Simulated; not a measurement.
# Cl interstitial in KCl: how the atoms around it move

A Cl interstitial in KCl, a crystal with space group Fm3̄m: charge state −1, in a supercell of 55 atoms. The atoms were relaxed with PBEsol.

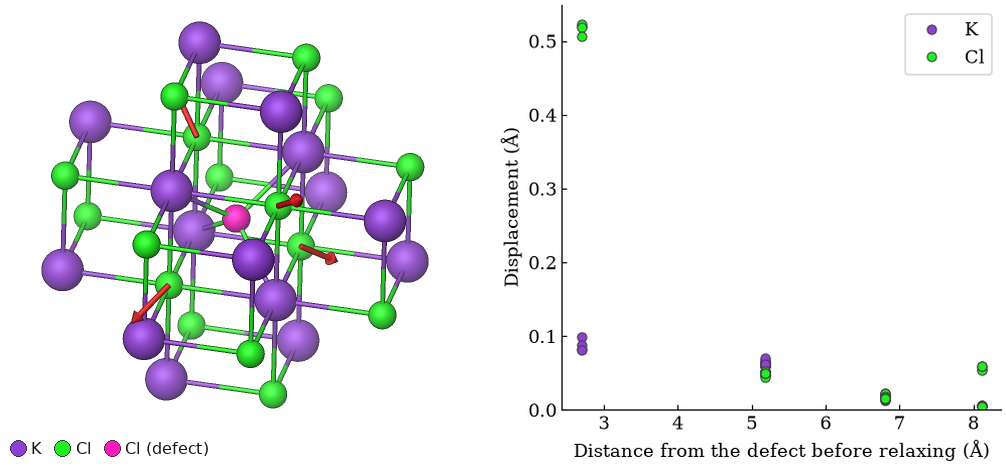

Left: the surroundings of the defect before relaxing, with arrows 3 times as long as the displacements. Right: how far each other atom moves.

The nearest neighbours of the Cl atom are four Cl and four K. Their distance from it grows from 2.70 to 3.01 Å on average. They don't all do so alike: afterwards they lie between 2.79 and 3.22 Å away. The largest displacement of another atom is 0.52 Å; beyond 6.6 Å, half the shortest distance between a defect and its periodic image, no atom moves by more than 0.06 Å.

Measured cost: 29 s on 8 threads of Intel Xeon 6975P-C (Granite Rapids), shared host (relaxation of atoms, PBEsol, K27Cl28, 55 atoms, charge -1, k-mesh 1×1×1, cutoff 420 eV).
